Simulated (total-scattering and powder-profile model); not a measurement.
# RbNiCl₃: the same G(r) from short and from long data

RbNiCl₃, hexagonal, space group P6₃/mmc (No. 194), a = 6.955 Å and c = 5.906 Å. G(r) was computed from the structure for neutrons, with the data cut at Q = 8, 12 and 40 Å⁻¹.

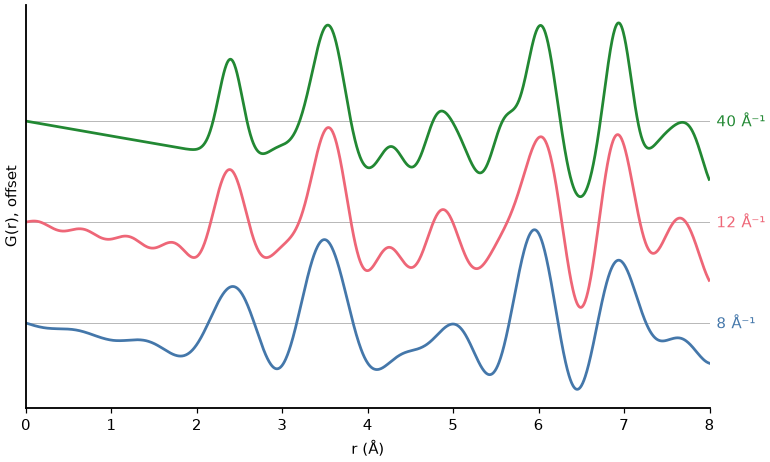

Two distances can be told apart only if they differ by about π/Q_max, which is 0.39 Å at 8 Å⁻¹ and 0.08 Å at 40 Å⁻¹. Thermal motion sets another limit: the pairs at the first distance alone give a peak about 0.33 Å wide, however far the data go. The cut also leaves ripples around every peak, with a period of about 2π/Q_max, 0.79 Å in the lowest curve. They are no distances, though they look like small peaks.
